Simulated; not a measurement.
# Thermal expansion of BeS

BeS (space group F4̄3m, No. 216); a = 4.816 Å. Computed with PBE+D3(BJ) phonons from the program in the quasi-harmonic approximation.

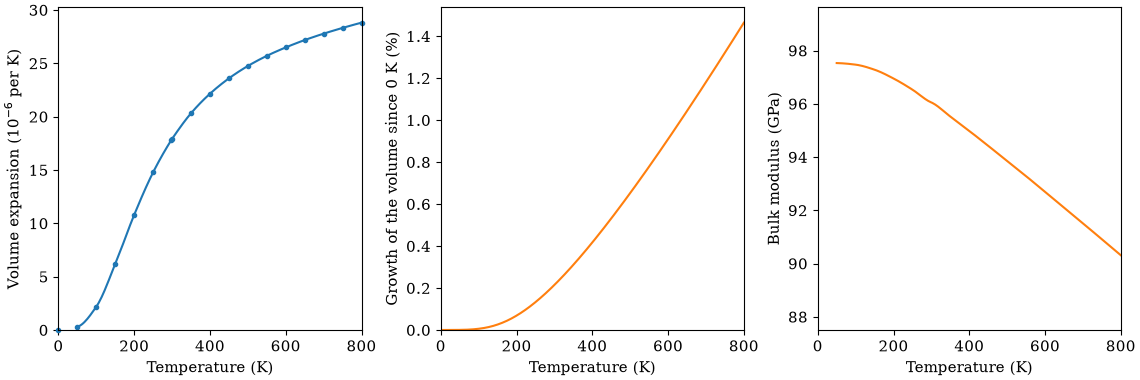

At 300 K the volume grows by 17.9 × 10⁻⁶ per kelvin, which is 6.0 × 10⁻⁶ for a length. From 0 to 800 K the volume grows by 1.46 % in all. The bulk modulus falls from 98 GPa near 0 K to 90 GPa at 800 K. The quasi-harmonic approximation behind this lets the phonons depend on the volume and on nothing else, which fails near melting.

Cost of the run (DFPT phonons and thermal expansion, PBE+D3(BJ), BeS, 2 atoms, k-mesh 8×8×8, cutoff 487.2 eV, q-mesh 4×4×4): 2 min of wall time on 4 threads of Arm Neoverse V2, shared host.
